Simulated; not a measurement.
# Ca2Cd3FeP4: searching below the plain SCF, part 2 of 2

Plain starts of Ca2Cd3FeP4 have been run. Do the further runs listed below go lower? The cell (10 atoms) is Ca₂Cd₃FeP₄ as a supercell of a measured crystal with one cation replaced (not relaxed). One Cd of COD entry 7221218 is replaced by Fe, with no charge compensation.

DFT LDA+U, PAW, plane waves, scalar-relativistic; U − J = 5.3 eV on Fe d. The steps go on from the part before.

## (3) Whole orbital fillings typed, random choice 1 of orbitals (Fe4 5 up 2 down), symmetry off, plain SCF

input.yaml

```yaml
crystal:
  lattice:
    - [4.27699972, 0.0, 0.0]
    - [-2.13849986, 3.70399041, 0.0]
    - [0.0, 0.0, 14.062]
  atoms:
    - { symbol: Cd, position: [0.33333333, 0.66666667, 0.31845] }
    - { symbol: Cd, position: [0.33333333, 0.66666667, 0.81845] }
    - { symbol: Cd, position: [0.66666667, 0.33333333, 0.18155] }
    - { symbol: Fe, position: [0.66666667, 0.33333333, 0.68155], spin: 4.0 }
    - { symbol: Ca, position: [0.0, 0.0, 0.0] }
    - { symbol: Ca, position: [0.0, 0.0, 0.5] }
    - { symbol: P, position: [0.33333333, 0.66666667, 0.12025] }
    - { symbol: P, position: [0.33333333, 0.66666667, 0.62025] }
    - { symbol: P, position: [0.66666667, 0.33333333, 0.37975] }
    - { symbol: P, position: [0.66666667, 0.33333333, 0.87975] }
  symmetry: { detect: false, time_reversal: true }
magnetization:
  spin_polarized: true
hamiltonian:
  xc: lda
  pseudopotentials: { kind: paw }
  hubbard:
    sites:
      - { site: 3, l: d, u_eff: 5.3, starting_ns: [{ spin: up, occupation_matrix: s3up }, { spin: down, occupation_matrix: s3down }] }
    occupation_matrices:
      s3up:
        matrix:
          - [0.999999, 0.0, 0.0, 0.0, 0.0]
          - [0.0, 0.999999, 0.0, 0.0, 0.0]
          - [0.0, 0.0, 0.999999, 0.0, 0.0]
          - [0.0, 0.0, 0.0, 0.999999, 0.0]
          - [0.0, 0.0, 0.0, 0.0, 0.999999]
      s3down:
        matrix:
          - [0.65952, -0.32364, -0.304156, 0.150568, 0.068029]
          - [-0.32364, 0.162432, 0.159696, -0.028128, -0.070785]
          - [-0.304156, 0.159696, 0.170426, 0.062723, -0.139398]
          - [0.150568, -0.028128, 0.062723, 0.61362, -0.457923]
          - [0.068029, -0.070785, -0.139398, -0.457923, 0.394002]
basis:
  ecutwfc: 420
kpoints:
  mp_grid: { grid: [4, 4, 1] }
scf:
  occupations: { method: fermi_dirac, width: 0.02 }
  lower_state_search: "off"
  max_iter: 200
output:
  forces: true
  stress: true
```

Launch:

```
$ dft run input.yaml --threads 4 --pin off --max-ram 9216MiB --backend cpu --events-out ev --progress --plain --runs-dir out
```

The log of the run, cut to the lines that bear on the results:

```text
[... 32 lines as in an earlier run ...]
Starting moments: Σ|m| = 4 μB on 1 of 10 sites
[... 2 lines as in an earlier run ...]
SCF iter   1: F=—  HF=-35230.186942 eV  |F-HF|=—  |Δ(HF+E_count)|=         —  Δρ=5.35e-2 (↑2.69e-2 ↓5.35e-2)  dr2=3.12e1  dr2_m=1.43e0  M=3.193 μB ∫|m|=3.253 μB  β_m=0.30  ethr=3.10e-3  ⟨swp⟩=13.9  Hψ=7743  notcnv=0  defer=5
[...]
[... 1 line as in an earlier run ...]
[...]
WARN: hamiltonian.hubbard: on 1 of 2 specified blocks the occupation matrix of this SCF's result fails the test of the specified filling. At site 3 ↓ (sites count from 0 in the list of atoms of the cell that this SCF solves) the least filled combination of the orbitals specified full has [...]
spin-set hold released at iteration 14 (site moments contracting): the magnetisation degrees of freedom join the quasi-Newton model from the next iteration; the mixer history was flushed
[...]
WARN: hamiltonian.hubbard: on 1 of 2 specified blocks the occupation matrix of this SCF's result fails the test of the specified filling. At site 3 ↓ (sites count from 0 in the list of atoms of the cell that this SCF solves) the least filled combination of the orbitals specified full has [...]
SCF iter 107: F=-35224.950221 eV  HF=-35224.950221 eV  |F-HF|=3.70e-9  |Δ(HF+E_count)|=    0.00e0  Δρ=1.33e-6 (↑1.33e-6 ↓7.41e-7)  dr2=5.04e-9  dr2_m=8.15e-10  M=4.000 μB ∫|m|=4.023 μB  ethr=4.34e-12  ⟨swp⟩=1.9  Hψ=5398  notcnv=0
[...]
WARN: hamiltonian.hubbard: on 1 of 2 specified blocks the occupation matrix of this SCF's result fails the test of the specified filling. At site 3 ↓ (sites count from 0 in the list of atoms of the cell that this SCF solves) the least filled combination of the orbitals specified full has [...]
SCF converged after 107 iterations
Stability not told: the SCF's own minimisation came to no verdict on its close; the lowest value that the minimisation read is 2.4e-2 (residual 2.1e-3): no lower mode is shown, and none is ruled out
Magnetization: 4.0000 μB (60.0000 up, 56.0000 down)
Absolute magnetization: 4.0229 μB (∫|ρ↑−ρ↓|, with the PAW one-centre terms)
Spin contamination: 0.0192 ħ² per cell (⟨S²⟩ above its minimum at these occupations)
[...]
Free energy (F): -35224.950221 eV
[...]
E sigma→0 (E₀):  -35224.950221 eV
Entropy (-TS):   -0.000000 eV (-0.000 meV/atom)
Fermi energy:    9.379023 eV
[... 18 lines left out: energy terms ...]
--- Specified on-site occupations, and those of the state reported ---
  electrons in the specified blocks: 7.0000 specified, 6.2842 found
  site 3 (l=d) ↓: largest change of an orbital's occupation 0.9113; electrons 2.0000 specified, 1.3061 found; spectral distance 0.9020
  site 3 (l=d) ↑: largest change of an orbital's occupation 0.0058; electrons 5.0000 specified, 4.9781 found; spectral distance 0.0102
[... 22 lines left out: forces, stress, bands ...]
Occupation matrices written to <dir>
```

It took 1.9 min on 4 threads of Arm Neoverse V2, shared host; peak memory 1.2 GiB.

Nothing new: the 107 iterations lead to the state found in step 2 (ferromagnetic).

## (4) The moments typed in its input, symmetry off, plain SCF

input.yaml

```yaml
crystal:
  lattice:
    - [4.27699972, 0.0, 0.0]
    - [-2.13849986, 3.70399041, 0.0]
    - [0.0, 0.0, 14.062]
  atoms:
    - { symbol: Cd, position: [0.33333333, 0.66666667, 0.31845] }
    - { symbol: Cd, position: [0.33333333, 0.66666667, 0.81845] }
    - { symbol: Cd, position: [0.66666667, 0.33333333, 0.18155] }
    - { symbol: Fe, position: [0.66666667, 0.33333333, 0.68155], spin: 4.0 }
    - { symbol: Ca, position: [0.0, 0.0, 0.0] }
    - { symbol: Ca, position: [0.0, 0.0, 0.5] }
    - { symbol: P, position: [0.33333333, 0.66666667, 0.12025] }
    - { symbol: P, position: [0.33333333, 0.66666667, 0.62025] }
    - { symbol: P, position: [0.66666667, 0.33333333, 0.37975] }
    - { symbol: P, position: [0.66666667, 0.33333333, 0.87975] }
  symmetry: { detect: false, time_reversal: true }
magnetization:
  spin_polarized: true
hamiltonian:
  xc: lda
  pseudopotentials: { kind: paw }
  hubbard: { sites: [{ species: Fe, l: d, u_eff: 5.3 }] }
basis:
  ecutwfc: 420
kpoints:
  mp_grid: { grid: [4, 4, 1] }
scf:
  occupations: { method: fermi_dirac, width: 0.02 }
  lower_state_search: "off"
output:
  forces: true
  stress: true
  write_density: true
  write_potential: true
  elf: true
  volumetric_format: npy
```

Launch:

```
$ dft run input.yaml --threads 4 --pin off --max-ram 9216MiB --backend cpu --events-out ev --progress --plain --runs-dir out
```

The log of the run, cut to the lines that bear on the results:

```text
[... 32 lines as in an earlier run ...]
Starting moments: Σ|m| = 4 μB on 1 of 10 sites
[... 2 lines as in an earlier run ...]
SCF iter   1: F=—  HF=-35230.185602 eV  |F-HF|=—  |Δ(HF+E_count)|=         —  Δρ=5.08e-2 (↑2.70e-2 ↓5.08e-2)  dr2=4.16e1  dr2_m=7.33e-1  M=4.382 μB ∫|m|=4.933 μB  β_m=0.30  ethr=3.10e-3  ⟨swp⟩=13.7  Hψ=7850  notcnv=0  defer=4
[...]
[... 1 line as in an earlier run ...]
[...]
spin-set hold released at iteration 2 (the charge has settled, or the pull on large starting moments outlasts its swing): the magnetisation degrees of freedom join the quasi-Newton model from the next iteration; the mixer history was flushed
[...]
SCF iter  41: F=-35224.950219 eV  HF=-35224.950219 eV  |F-HF|=7.01e-9  |Δ(HF+E_count)|=   1.21e-6  Δρ=5.63e-6 (↑2.51e-6 ↓5.63e-6)  dr2=6.36e-8  dr2_m=1.27e-8  M=4.000 μB ∫|m|=4.023 μB  ethr=5.38e-11  ⟨swp⟩=10.2  Hψ=9398  notcnv=0
[...]
SCF converged after 41 iterations
Magnetization: 4.0000 μB (60.0000 up, 56.0000 down)
Absolute magnetization: 4.0229 μB (∫|ρ↑−ρ↓|, with the PAW one-centre terms)
Spin contamination: 0.0192 ħ² per cell (⟨S²⟩ above its minimum at these occupations)
[...]
Free energy (F): -35224.950219 eV
[...]
E sigma→0 (E₀):  -35224.950219 eV
Entropy (-TS):   -0.000000 eV (-0.000 meV/atom)
Fermi energy:    9.378771 eV
[... 40 lines left out: energy terms, forces, stress, bands ...]
Occupation matrices written to <dir>
```

It took 28 s on 4 threads of Arm Neoverse V2, shared host; peak memory 0.82 GiB.

This is the state of step 2 again (ferromagnetic), after 41 iterations.

## (5) The moments typed in its input, standard search for lower states

Changes to input.yaml since step 4:

```diff
@@ -16,3 +16,2 @@
     - { symbol: P, position: [0.66666667, 0.33333333, 0.87975] }
-  symmetry: { detect: false, time_reversal: true }
 magnetization:
@@ -29,3 +28,3 @@
   occupations: { method: fermi_dirac, width: 0.02 }
-  lower_state_search: "off"
+  lower_state_search: standard
 output:
```

Launch:

```
$ dft run input.yaml --threads 4 --pin off --max-ram 9216MiB --backend cpu --events-out ev --progress --plain --runs-dir out
```

The log of the run, cut to the lines that bear on the results:

```text
[... 4 lines as in an earlier run ...]
the run goes by scf.lower_state_search standard: where its kind and settings allow, a search for a lower-energy state can add stability tests and further SCF calculations, which can take several times, in some runs tens of times, as long as the SCF (see the manual's entry of the key); [...]
[... 30 lines as in an earlier run ...]
Starting moments: Σ|m| = 4 μB on 1 of 10 sites
[... 2 lines as in an earlier run ...]
SCF iter   1: F=—  HF=-35229.984620 eV  |F-HF|=—  |Δ(HF+E_count)|=         —  Δρ=4.87e-2 (↑2.73e-2 ↓4.87e-2)  dr2=4.10e1  dr2_m=6.06e-1  M=4.379 μB ∫|m|=4.891 μB  β_m=1.00  ethr=3.10e-3  ⟨swp⟩=13.4  Hψ=3088  notcnv=0  defer=2
[... 2 lines as in an earlier run ...]
[...]
[... 1 line as in an earlier run ...]
[...]
Symmetry: 2 space group operations
[...]
Symmetry: 1 space group operations
k-points: 10 of 16 (time reversal used)
[...]
[... 1 line as in an earlier run ...]
[...]
SCF iter   4: F=—  HF=-35224.950221 eV  |F-HF|=—  |Δ(HF+E_count)|=   2.42e-6  Δρ=1.92e-6 (↑1.01e-6 ↓1.92e-6)  dr2=1.02e-7  dr2_m=1.79e-9  M=4.000 μB ∫|m|=4.023 μB  ethr=1.32e-8  ⟨swp⟩=1.0  Hψ=2963  notcnv=0
[... 2 lines as in an earlier run ...]
SCF converged after 2 iterations
Stability not told: the SCF's own minimisation came to no verdict on its close; the lowest value that the minimisation read is 4.4e-2 (residual 1.1e-3): no lower mode is shown, and none is ruled out
Magnetization: 4.0000 μB (60.0000 up, 56.0000 down)
Absolute magnetization: 4.0229 μB (∫|ρ↑−ρ↓|, with the PAW one-centre terms)
Spin contamination: 0.0192 ħ² per cell (⟨S²⟩ above its minimum at these occupations)
[...]
Free energy (F): -35224.950221 eV
[...]
E sigma→0 (E₀):  -35224.950221 eV
Entropy (-TS):   -0.000000 eV (-0.000 meV/atom)
Fermi energy:    9.379059 eV
[... 40 lines left out: energy terms, forces, stress, bands ...]
Occupation matrices written to <dir>
```

It took 63 s on 4 threads of Arm Neoverse V2, shared host; peak memory 1.2 GiB.

This is the state of step 2 again (ferromagnetic), after 49 iterations.

## (6) Whole orbital fillings typed, random choice 2 of orbitals (Fe4 5 up 1 down), symmetry off, plain SCF

Changes to input.yaml since step 5:

```diff
@@ -16,2 +16,3 @@
     - { symbol: P, position: [0.66666667, 0.33333333, 0.87975] }
+  symmetry: { detect: false, time_reversal: true }
 magnetization:
@@ -21,3 +22,20 @@
   pseudopotentials: { kind: paw }
-  hubbard: { sites: [{ species: Fe, l: d, u_eff: 5.3 }] }
+  hubbard:
+    sites:
+      - { site: 3, l: d, u_eff: 5.3, starting_ns: [{ spin: up, occupation_matrix: s3up }, { spin: down, occupation_matrix: s3down }] }
+    occupation_matrices:
+      s3up:
+        matrix:
+          - [0.999999, 0.0, 0.0, 0.0, 0.0]
+          - [0.0, 0.999999, 0.0, 0.0, 0.0]
+          - [0.0, 0.0, 0.999999, 0.0, 0.0]
+          - [0.0, 0.0, 0.0, 0.999999, 0.0]
+          - [0.0, 0.0, 0.0, 0.0, 0.999999]
+      s3down:
+        matrix:
+          - [0.023509, 0.066551, -0.031345, -0.12337, 0.048206]
+          - [0.066551, 0.188405, -0.088736, -0.349257, 0.13647]
+          - [-0.031345, -0.088736, 0.041795, 0.164496, -0.064276]
+          - [-0.12337, -0.349257, 0.164496, 0.647442, -0.252983]
+          - [0.048206, 0.13647, -0.064276, -0.252983, 0.098852]
 basis:
@@ -28,3 +46,4 @@
   occupations: { method: fermi_dirac, width: 0.02 }
-  lower_state_search: standard
+  lower_state_search: "off"
+  max_iter: 200
 output:
@@ -32,5 +51 @@
   stress: true
-  write_density: true
-  write_potential: true
-  elf: true
-  volumetric_format: npy
```

Launch:

```
$ dft run input.yaml --threads 4 --pin off --max-ram 9216MiB --backend cpu --events-out ev --progress --plain --runs-dir out
```

The log of the run, cut to the lines that bear on the results:

```text
[... 32 lines as in an earlier run ...]
Starting moments: Σ|m| = 4 μB on 1 of 10 sites
[... 2 lines as in an earlier run ...]
SCF iter   1: F=—  HF=-35230.624032 eV  |F-HF|=—  |Δ(HF+E_count)|=         —  Δρ=3.78e-2 (↑2.66e-2 ↓3.78e-2)  dr2=2.81e1  dr2_m=3.99e-1  M=4.000 μB ∫|m|=4.067 μB  β_m=1.00  ethr=3.10e-3  ⟨swp⟩=14.0  Hψ=7867  notcnv=0  defer=5
[...]
[... 1 line as in an earlier run ...]
[...]
spin-set hold released at iteration 7 (site moments contracting): the magnetisation degrees of freedom join the quasi-Newton model from the next iteration; the mixer history was flushed
[...]
WARN: hamiltonian.hubbard: on 1 of 2 specified blocks the occupation matrix of this SCF's result fails the test of the specified filling. At site 3 ↓ (sites count from 0 in the list of atoms of the cell that this SCF solves) the least filled combination of the orbitals specified full has [...]
SCF iter  45: F=-35224.950221 eV  HF=-35224.950221 eV  |F-HF|=6.00e-9  |Δ(HF+E_count)|=    0.00e0  Δρ=7.28e-7 (↑7.28e-7 ↓4.29e-7)  dr2=6.38e-9  dr2_m=1.81e-10  M=4.000 μB ∫|m|=4.023 μB  ethr=5.52e-12  ⟨swp⟩=1.9  Hψ=4816  notcnv=0
[...]
WARN: hamiltonian.hubbard: on 1 of 2 specified blocks the occupation matrix of this SCF's result fails the test of the specified filling. At site 3 ↓ (sites count from 0 in the list of atoms of the cell that this SCF solves) the least filled combination of the orbitals specified full has [...]
SCF converged after 45 iterations
Stability not told: the SCF's own minimisation came to no verdict on its close; the lowest value that the minimisation read is 2.0e-2 (residual 1.6e-3): no lower mode is shown, and none is ruled out
Magnetization: 4.0000 μB (60.0000 up, 56.0000 down)
Absolute magnetization: 4.0229 μB (∫|ρ↑−ρ↓|, with the PAW one-centre terms)
Spin contamination: 0.0192 ħ² per cell (⟨S²⟩ above its minimum at these occupations)
[...]
Free energy (F): -35224.950221 eV
[...]
E sigma→0 (E₀):  -35224.950221 eV
Entropy (-TS):   -0.000000 eV (-0.000 meV/atom)
Fermi energy:    9.379023 eV
[... 18 lines left out: energy terms ...]
--- Specified on-site occupations, and those of the state reported ---
  electrons in the specified blocks: 6.0000 specified, 6.2842 found
  site 3 (l=d) ↓: largest change of an orbital's occupation 0.9041; electrons 1.0000 specified, 1.3061 found; spectral distance 0.1717
  site 3 (l=d) ↑: largest change of an orbital's occupation 0.0058; electrons 5.0000 specified, 4.9781 found; spectral distance 0.0102
[... 22 lines left out: forces, stress, bands ...]
Occupation matrices written to <dir>
```

Run time: 69 s. Hardware: 4 threads of Arm Neoverse V2, shared host; peak memory 1.2 GiB.

This is the state of step 2 again (ferromagnetic), after 45 iterations.

## (7) Whole orbital fillings typed, random choice 3 of orbitals (Fe4 5 up 0 down), symmetry off, plain SCF

Changes to input.yaml since step 6:

```diff
@@ -35,7 +35,7 @@
         matrix:
-          - [0.023509, 0.066551, -0.031345, -0.12337, 0.048206]
-          - [0.066551, 0.188405, -0.088736, -0.349257, 0.13647]
-          - [-0.031345, -0.088736, 0.041795, 0.164496, -0.064276]
-          - [-0.12337, -0.349257, 0.164496, 0.647442, -0.252983]
-          - [0.048206, 0.13647, -0.064276, -0.252983, 0.098852]
+          - [1.0e-06, 0.0, 0.0, 0.0, 0.0]
+          - [0.0, 1.0e-06, 0.0, 0.0, 0.0]
+          - [0.0, 0.0, 1.0e-06, 0.0, 0.0]
+          - [0.0, 0.0, 0.0, 1.0e-06, 0.0]
+          - [0.0, 0.0, 0.0, 0.0, 1.0e-06]
 basis:
@@ -51 +51,5 @@
   stress: true
+  write_density: true
+  write_potential: true
+  elf: true
+  volumetric_format: npy
```

Launch:

```
$ dft run input.yaml --threads 4 --pin off --max-ram 9216MiB --backend cpu --events-out ev --progress --plain --runs-dir out
```

The log of the run, cut to the lines that bear on the results:

```text
[... 32 lines as in an earlier run ...]
Starting moments: Σ|m| = 4 μB on 1 of 10 sites
[... 2 lines as in an earlier run ...]
SCF iter   1: F=—  HF=-35230.158318 eV  |F-HF|=—  |Δ(HF+E_count)|=         —  Δρ=5.63e-2 (↑2.75e-2 ↓5.63e-2)  dr2=4.63e1  dr2_m=9.45e-1  M=4.512 μB ∫|m|=5.128 μB  β_m=1.00  ethr=3.10e-3  ⟨swp⟩=13.6  Hψ=7917  notcnv=0  defer=5
[...]
[... 1 line as in an earlier run ...]
[...]
spin-set hold released at iteration 10 (site moments contracting): the magnetisation degrees of freedom join the quasi-Newton model from the next iteration; the mixer history was flushed
[...]
SCF iter  36: F=-35224.950220 eV  HF=-35224.950220 eV  |F-HF|=3.28e-8  |Δ(HF+E_count)|=   2.49e-7  Δρ=3.44e-6 (↑7.30e-7 ↓3.44e-6)  dr2=1.01e-8  dr2_m=5.59e-9  M=4.000 μB ∫|m|=4.023 μB  ethr=2.38e-11  ⟨swp⟩=7.2  Hψ=8840  notcnv=0
[...]
an eigenvalue changed by more than its tolerance at an iteration that met the thresholds in force, so the SCF went on 1 time: the last check found none over its tolerance
Magnetization: 4.0000 μB (60.0000 up, 56.0000 down)
Absolute magnetization: 4.0229 μB (∫|ρ↑−ρ↓|, with the PAW one-centre terms)
Spin contamination: 0.0192 ħ² per cell (⟨S²⟩ above its minimum at these occupations)
[...]
Free energy (F): -35224.950220 eV
[...]
E sigma→0 (E₀):  -35224.950220 eV
Entropy (-TS):   -0.000000 eV (-0.000 meV/atom)
Fermi energy:    9.379042 eV
[... 18 lines left out: energy terms ...]
--- Specified on-site occupations, and those of the state reported ---
  electrons in the specified blocks: 5.0000 specified, 6.2842 found
  site 3 (l=d) ↓: largest change of an orbital's occupation 0.9780; electrons 0.0000 specified, 1.3061 found; spectral distance 0.9927
  site 3 (l=d) ↑: largest change of an orbital's occupation 0.0058; electrons 5.0000 specified, 4.9781 found; spectral distance 0.0102
[... 22 lines left out: forces, stress, bands ...]
Occupation matrices written to <dir>
```

Run time: 25 s. Hardware: 4 threads of Arm Neoverse V2, shared host; peak memory 0.82 GiB.

The run ends in the same state as step 2 (ferromagnetic); it took 36 iterations.

## (8) Comparing the starts

| step | iterations | state | moments of Fe4 (μB) | total (μB) | gap (eV) | pressure (GPa) | above lowest (meV/atom) |
| --- | --- | --- | --- | --- | --- | --- | --- |
| 1 | 26 | 2 | 3.14 | 3.61 | none | -6.2 | 33.6 |
| 2 | 49 | 1 | 3.58 | 4.00 | 0.62 | -5.7 | 0.0 |
| 3 | 107 | 1 | 3.58 | 4.00 | 0.62 | -5.7 | 0.0 |
| 4 | 41 | 1 | 3.58 | 4.00 | 0.62 | -5.7 | 0.0 |
| 5 | 49 | 1 | 3.58 | 4.00 | 0.62 | -5.7 | 0.0 |
| 6 | 45 | 1 | 3.58 | 4.00 | 0.62 | -5.7 | 0.0 |
| 7 | 36 | 1 | 3.58 | 4.00 | 0.62 | -5.7 | 0.0 |

States are numbered from the lowest. Starts by step: 2 usual moment, default search for lower states; 3 whole orbital fillings typed, symmetry off, plain SCF; 4 the moments typed in its input, symmetry off, plain SCF; 5 the moments typed in its input, standard search for lower states; 6 whole orbital fillings typed, symmetry off, plain SCF; 7 whole orbital fillings typed, symmetry off, plain SCF. Step 1 is the best of the earlier plain starts.

The 6 runs of this session took 6 min in all, from 25 s to 1.9 min each.

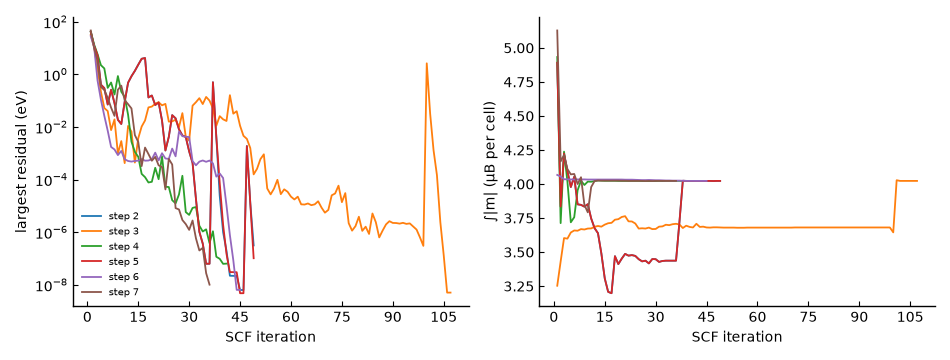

Residual and absolute moment along the iterations.

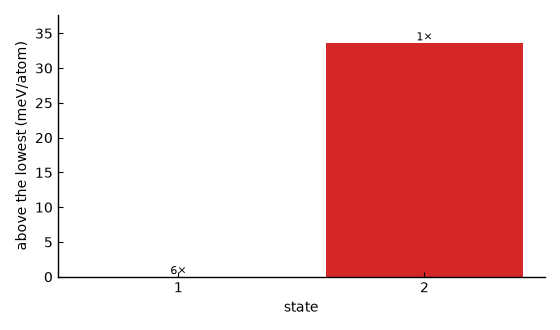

Energy of each distinct state, with the number of starts that reached it (red ferromagnetic, blue opposed moments, grey non-magnetic, green other).

## (9) Outcome

This closing draws on all 2 parts.

| quantity | value |
| --- | --- |
| distinct states | 2 from 7 converged runs, the best start of step 1 counted |
| lowest state | ferromagnetic |
| its moments | Fe4 3.58 μB |
| total moment | 4.00 μB per cell |
| gap on the k-mesh | 0.62 eV |
| pressure | -5.7 GPa |
| largest force | 0.703 eV/Å |
| next state | ferromagnetic, 33.6 meV/atom higher |

The best plain start lay 33.6 meV/atom too high. Distinct end states: 2, from 7 converged runs. The lowest state was reached only where the symmetry that the plain starts keep was let go. The search isn't exhaustive: larger magnetic cells and non-collinear orders weren't tried. The cell holds one magnetic atom, so no order but the parallel one can form in it.
